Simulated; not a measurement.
**Single-point calculation of GdGa (part 1 of 2)**

GdGa (Cmcm, 4 atoms in the cell), computed with DFT, PBE, plane waves, PAW, spin-polarised.

The structure derives from a Materials Project entry. Figures and captions count atoms from 1; the log counts them from 0 in places.

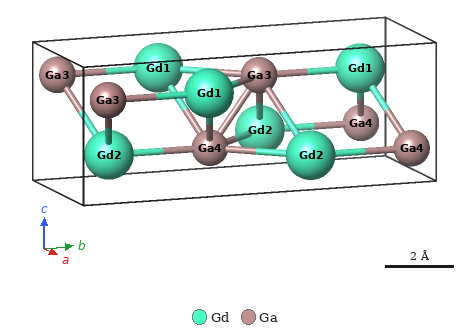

Figure 1. The structure as given in the input (ball-and-stick view of the cell 2 times as large as that of the calculation, set on its symmetry axes, seen slightly off an axis; atoms are numbered from 1 in the order of the input). Near neighbours in the crystal (not all of them lie inside the picture): Gd has 7 Ga at 3.08 to 3.18 Å; Ga has 2 Ga at 2.58 Å and 7 Gd at 3.08 to 3.18 Å.

## Results in brief

| quantity | value |
| --- | --- |
| outcome | converged |
| space group (tolerance 0.01 Å) | Cmcm (63) |
| electrons treated | 62 |
| free energy | −26233.0054 eV |
| Fermi energy | 11.729 eV |
| net moment of the cell | 15.12 μB |
| integrated absolute moment | 15.20 μB |
| pressure | 1.08 GPa |
| largest force (length of the vector) | 0.200 eV/Å |
| hardware | 2 threads of Arm Neoverse V1, 24 GiB of memory available, shared host |
| wall time | 59 s (CPU time 1.9 min) |
| peak memory | 0.88 GiB |

## Remarks

Settings chosen away from the usual ones: kpoints.mp_grid.grid = [8, 8, 8].

## Input file
```yaml
crystal:
  lattice:
    - [2.1271917165, -5.5380995285, 0.0]
    - [2.1271917165, 5.5380995285, 0.0]
    - [0.0, 0.0, 4.14298222]
  atoms:
    - { symbol: Gd, position: [0.64406981, 0.35593019, 0.75], spin: 7.0 }
    - { symbol: Gd, position: [0.35593019, 0.64406981, 0.25], spin: 7.0 }
    - { symbol: Ga, position: [0.93033379, 0.06966621, 0.75] }
    - { symbol: Ga, position: [0.06966621, 0.93033379, 0.25] }
magnetization:
  spin_polarized: true
kpoints:
  mp_grid: { grid: [8, 8, 8] }
scf:
  occupations: { method: fermi_dirac, width: 0.05 }
hamiltonian:
  xc: pbe
  pseudopotentials: { kind: paw }
output:
  forces: true
  stress: true
  eigenvalues: true
  populations: true
  write_density: true
  write_potential: true
  elf: true
  volumetric_format: npy
```

Command:
```bash
dft run input.yaml --threads 2 --pin off --max-ram 6144MiB --backend cpu --events-out ev --progress --plain --runs-dir out
```

## What the program printed
```
Gd: projections on atomic orbitals take those of the free atom [Kr 4d10] 4f7 5s2 5p6 5d1 6s2, of charge +0.00 (hamiltonian.pseudopotentials.projection_atoms); the dataset's partial waves leave at most 2.5e-4 of an orbital's norm unspanned inside its sphere
Engine: dft, aarch64-unknown-linux-gnu
Pseudopotentials: kind: paw
Pseudopotential: Gd, paw, valence charge 18, recommended cutoff 420 eV (normal), Gd.paw
Pseudopotential: Ga, paw, valence charge 13, recommended cutoff 420 eV (normal), Ga.paw
Functional definition: PBE
  parameter kappa = 0.804
  parameter beta = 0.06672455060314922
  exchange = pbe_x(kappa = kappa, mu = beta*pi^2/3)
  correlation = pbe_c(beta = beta)
Crystal: 4 atoms, lattice volume = 97.614 Å³
Basis set: ecut = 420 eV, 1857 PW (Γ), exchange–correlation on 80×80×60 points (8 copies of the dense FFT grid, shifted against one another)
Bands: 46, of which v1, the nominal top of the filled ones, is band 31 counted from 1 (30 counted from 0)
Symmetry: 8 space group operations
Space group: Cmcm (ITA 63), of the structure as read, at distance tolerance 4.6e-5 Å
Magnetic group: BNS 63.457 (UNI 555), of the structure as read, at distance tolerance 4.6e-5 Å
k-points: 105 of 512
Non-local potential: Gd, projectors of the file, l = 0: 3, l = 1: 2, l = 2: 2, l = 3: 3
Non-local potential: Ga, projectors of the file, l = 0: 2, l = 1: 2, l = 2: 3, l = 3: 1
PAW form: soft (Blöchl's): semilocal exchange-correlation on the pseudo side does not see the compensation charge
PAW one-centre angular grid: Gd, 590 points (default); XC on 64 Gauss nodes
PAW one-centre angular grid: Ga, 590 points (default); XC on 64 Gauss nodes
Initial density: superposition of atomic densities (chi_scale 0.1, normalization cell)
Starting moments: Σ|m| = 14 μB on 2 of 4 sites
Initial wavefunctions: pseudopotential atomic-orbital guess
Functional: x = pbe(κ = 0.804, μ = 0.2195149727645171), c = pbe(β = 0.06672455060314922)
SCF iter   1: F=—  HF=-26232.778834 eV  |F-HF|=—  |Δ(HF+E_count)|=         —  Δρ=3.16e-2 (↑1.46e-2 ↓3.16e-2)  dr2=2.30e0  dr2_m=2.50e-1  M=14.229 μB ∫|m|=14.262 μB  β_m=0.30  ethr=3.10e-3  ⟨swp⟩=5.9  Hψ=34237  notcnv=0  defer=7
Mixer restart at iter 1: flushing history
preconditioner: auto → Kerker (q_TF=auto, 2.530 Å⁻¹)  [metal: Δε(μ)=0.032 eV  Ē_g=12.618 eV  σ=0.050 eV  W_gap=0.16  n_scr=26 (ndim 8)  ℏωp=28.6 eV  f_vac=0.000  D(μ)=2.95/eV (n_scr^D=26)]
spin=Collinear: Kerker preconditioning applied to the charge; magnetization (m = ρ↑ − ρ↓) channel mixes plain (no charge-response kernel on spin).
SCF iter   2: F=—  HF=-26232.835119 eV  |F-HF|=—  |Δ(HF+E_count)|=   5.63e-2  Δρ=2.56e-2 (↑1.19e-2 ↓2.56e-2)  dr2=1.51e0  dr2_m=1.82e-1  M=14.315 μB ∫|m|=14.354 μB  β_m=0.50  ethr=3.10e-3  ⟨swp⟩=2.0  Hψ=12553  notcnv=0  defer=250
SCF iter   3: F=—  HF=-26232.999234 eV  |F-HF|=—  |Δ(HF+E_count)|=   1.64e-1  Δρ=1.13e-2 (↑4.51e-3 ↓1.13e-2)  dr2=2.64e-1  dr2_m=1.78e-2  M=14.704 μB ∫|m|=14.773 μB  β_m=0.52  ethr=2.44e-3  ⟨swp⟩=3.4  Hψ=17512  notcnv=0  defer=391
SCF iter   4: F=—  HF=-26232.988412 eV  |F-HF|=—  |Δ(HF+E_count)|=   1.08e-2  Δρ=3.06e-3 (↑2.97e-3 ↓3.06e-3)  dr2=2.14e-2  dr2_m=3.60e-3  M=14.953 μB ∫|m|=15.028 μB  β_m=0.76  ethr=4.25e-4  ⟨swp⟩=3.1  Hψ=22790  notcnv=0  defer=383
SCF iter   5: F=—  HF=-26233.002762 eV  |F-HF|=—  |Δ(HF+E_count)|=   1.43e-2  Δρ=1.13e-3 (↑1.05e-3 ↓1.13e-3)  dr2=2.25e-3  dr2_m=7.06e-4  M=15.046 μB ∫|m|=15.126 μB  β_m=0.88  ethr=3.46e-5  ⟨swp⟩=2.2  Hψ=20085  notcnv=0  defer=379
SCF iter   6: F=—  HF=-26233.005401 eV  |F-HF|=—  |Δ(HF+E_count)|=   2.64e-3  Δρ=2.79e-4 (↑2.79e-4 ↓2.48e-4)  dr2=3.56e-4  dr2_m=1.69e-5  M=15.112 μB ∫|m|=15.199 μB  β_m=0.94  ethr=3.63e-6  ⟨swp⟩=2.1  Hψ=18329  notcnv=0  defer=379
SCF iter   7: F=—  HF=-26233.005414 eV  |F-HF|=—  |Δ(HF+E_count)|=   1.22e-5  Δρ=1.24e-4 (↑1.11e-4 ↓1.24e-4)  dr2=5.54e-5  dr2_m=1.03e-6  M=15.117 μB ∫|m|=15.206 μB  β_m=0.96  ethr=5.75e-7  ⟨swp⟩=2.3  Hψ=15966  notcnv=0  defer=379
SCF iter   8: F=—  HF=-26233.005426 eV  |F-HF|=—  |Δ(HF+E_count)|=   1.24e-5  Δρ=6.45e-5 (↑6.45e-5 ↓5.41e-5)  dr2=1.30e-5  dr2_m=6.52e-7  M=15.119 μB ∫|m|=15.209 μB  β_m=0.79  ethr=8.94e-8  ⟨swp⟩=2.0  Hψ=16239  notcnv=0  defer=379
SCF iter   9: F=—  HF=-26233.005411 eV  |F-HF|=—  |Δ(HF+E_count)|=   1.53e-5  Δρ=2.54e-5 (↑2.22e-5 ↓2.54e-5)  dr2=1.30e-6  dr2_m=2.49e-7  M=15.119 μB ∫|m|=15.210 μB  β_m=0.89  ethr=2.10e-8  ⟨swp⟩=2.0  Hψ=14460  notcnv=0  defer=379
SCF iter  10: F=—  HF=-26233.005412 eV  |F-HF|=—  |Δ(HF+E_count)|=   1.53e-6  Δρ=8.51e-6 (↑7.22e-6 ↓8.51e-6)  dr2=8.59e-8  dr2_m=3.70e-8  M=15.118 μB ∫|m|=15.208 μB  β_m=0.95  ethr=2.09e-9  ⟨swp⟩=2.0  Hψ=15945  notcnv=0  defer=379
SCF iter  11: F=-26233.005413 eV  HF=-26233.005413 eV  |F-HF|=9.09e-10  |Δ(HF+E_count)|=   4.67e-7  Δρ=5.91e-6 (↑3.21e-6 ↓5.91e-6)  dr2=3.01e-8  dr2_m=1.04e-8  M=15.117 μB ∫|m|=15.207 μB  ethr=1.39e-10  ⟨swp⟩=14.8  Hψ=71170  notcnv=0
SCF 1 converged in 11 iterations: F = -26233.005413 eV  dr2 = 3.01e-8
  greatest PAW one-centre occupation: 0.999 electrons in one spin orbital (limit 2), on the Gd atom at site 1 (counted from 0), in its partial waves of l = 0
```

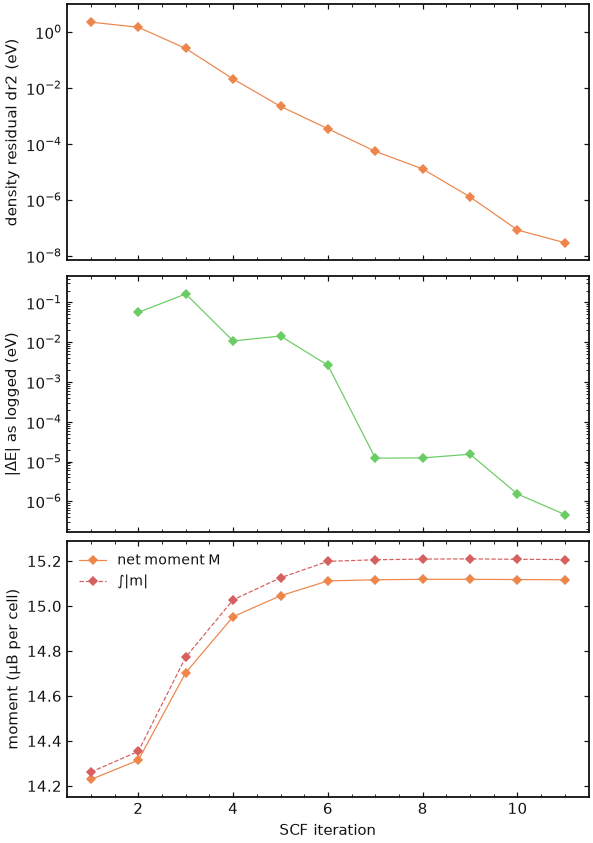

Figure 2. Convergence of the self-consistent field: density residual dr2, size of the energy change and magnetic moment against the SCF iteration. The residual falls at every step. The net moment goes from 14.2 to 15.1 μB per cell.

```
SCF converged after 11 iterations
Magnetization: 15.1174 μB (38.5587 up, 23.4413 down)
Absolute magnetization: 15.2008 μB (∫|ρ↑−ρ↓|, with the PAW one-centre terms)
Spin contamination: 0.0535 ħ² per cell (⟨S²⟩ above its minimum at these occupations)
Per-site moments (μB) at R_I (Å): [(7.1366556738215685, 1.271087529339972), (7.136655673821569, 1.271087529339972), (-0.010198906318068796, 1.065557755389012), (-0.01019890631806892, 1.065557755389012)]
Free energy (F): -26233.005413 eV
Harris-Foulkes:  -26233.005413 eV  (|F-HF|=9.09e-10)
Internal energy: -26232.977439 eV  (E = F + TS)
E sigma→0 (E₀):  -26232.991426 eV
Entropy (-TS):   -0.027974 eV (-6.994 meV/atom)
Fermi energy:    11.728668 eV
--- Per-component energies (eV) ---
  E_band       = -73.875513
  E_kinetic    = 1038.935669
  E_local      = -7774.331045  (includes V_loc(G=0)·N_el)
  E_nonlocal   = 1420.756758
  E_hartree    = 3442.085543
  E_xc         = -607.212840
  E_vxc        = -624.947753  (∫ρ·V_xc dr)
  E_paw        = -16869.619886  (= ΣΔE_a)
  E_vpaw       = -1018.445528  (= ΣTr[D̂ρ^β])
  E_aug_tail   = -0.000243  (compensation charges beyond the density's cutoff)
  E_ewald      = -6883.591394
  E_smearing   = -0.027974  (= −TS)
  E_closure    = 0.000000  (closes the sum)
  Σ components = -26233.005413   (vs F -26233.005413, Δ=0.00e0)
--- Forces (eV/Å), atoms counted from 1 ---
  atom   1  Gd     0.00000000     0.04514773     0.00000000
  atom   2  Gd    -0.00000000    -0.04514773     0.00000000
  atom   3  Ga    -0.00000000     0.19971668     0.00000000
  atom   4  Ga     0.00000000    -0.19971668     0.00000000
  max |Σ_I F_I| component: 0.00e0 eV/Å
--- Stress (GPa, compression-positive) ---
        1.112185      -0.000000      -0.000000
       -0.000000       1.018271       0.000000
       -0.000000       0.000000       1.109203
  P = ⅓ Tr σ = 1.0799 GPa (10.799 kbar)
--- Band table (eV; the first three rows and the last of 210) ---
  k-point 0 ↑: bands = ["-33.2008", "-33.1683", "-10.7714", "-10.6469", "-10.6304", "-10.5555", "-10.4707", "-10.4642", "-2.4736", "-2.3878", "-2.3662", "-2.3547", "-2.2772", "-2.1900", "-2.1816", "-2.1649", "-2.1388", "-2.0718", "3.2713", "7.2060", "7.2832", "7.2898", "7.2935", "7.2970", "7.2984", "7.3052", "7.3105", "7.3120", "7.3195", "7.3262", "7.3331", "7.3395", "7.3451", "7.3461", "10.1587", "10.8843", "11.2653", "11.6804", "12.4458", "13.2020", "13.4264", "14.2046", "14.9529", "14.9563", "15.5281", "15.9249"]
  k-point 1 ↑: bands = ["-33.1991", "-33.1691", "-10.7589", "-10.6423", "-10.6409", "-10.5579", "-10.4926", "-10.4735", "-2.4785", "-2.3670", "-2.3653", "-2.3504", "-2.2844", "-2.1897", "-2.1759", "-2.1634", "-2.1556", "-2.0689", "3.4276", "7.1828", "7.2805", "7.2829", "7.2839", "7.2906", "7.3008", "7.3050", "7.3079", "7.3159", "7.3241", "7.3256", "7.3277", "7.3408", "7.3462", "7.4601", "10.2742", "10.2842", "11.1625", "11.7885", "12.3047", "12.8112", "13.4120", "14.3961", "14.9728", "15.0399", "15.3262", "16.7115"]
  k-point 2 ↑: bands = ["-33.1945", "-33.1715", "-10.7244", "-10.6636", "-10.6298", "-10.5651", "-10.5467", "-10.5011", "-2.4772", "-2.3735", "-2.3401", "-2.3187", "-2.2986", "-2.1888", "-2.1873", "-2.1670", "-2.1578", "-2.0721", "3.8846", "7.0724", "7.2767", "7.2768", "7.2835", "7.2865", "7.3043", "7.3077", "7.3179", "7.3221", "7.3238", "7.3241", "7.3349", "7.3361", "7.3510", "7.5358", "9.4399", "10.5671", "10.9725", "11.7928", "11.8238", "12.0711", "13.7307", "14.8611", "15.0234", "15.1584", "15.3566", "16.7077"]
```
